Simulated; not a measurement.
# How NaH expands on heating

NaH in the cubic space group Fm3̄m; a = 4.690 Å. Computed with LDA phonons in the quasi-harmonic approximation.

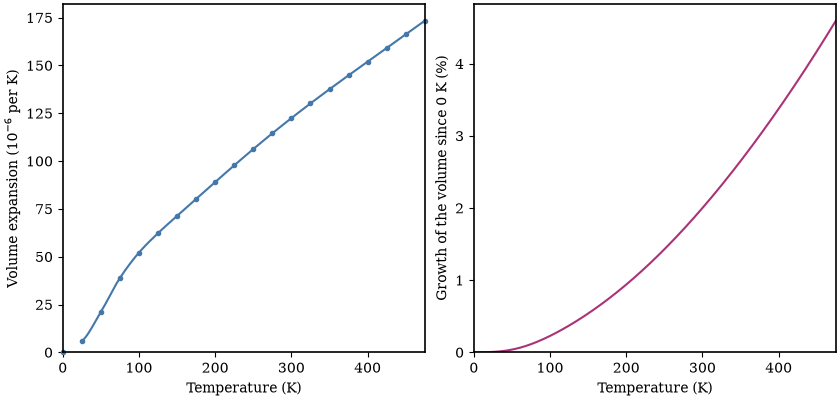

At 300 K the volume grows by 122.5 × 10⁻⁶ per kelvin, which is 40.8 × 10⁻⁶ for a length. From 0 to 475 K the volume grows by 4.59 % in all. These are quasi-harmonic values: phonons at several volumes, no other anharmonic effects.

Wall times in the study that this comes from, which may hold more runs than are used here (unnamed code, LDA, NaH, 2 atoms), all on 2 threads of Arm Neoverse V2, shared host:

| run | k-mesh | cutoff | q-mesh | runs | wall time |
| --- | --- | --- | --- | --- | --- |
| SCF | 6×6×6 | 420 eV | – | 1 | 0.29 s |
| cell relaxation | 8×8×8 | 420 eV | – | 3 | 0.73 to 1.6 s each |
| DFPT phonons and thermal expansion | 8×8×8 | 487.2 eV | 2×2×2 | 1 | 63 s |
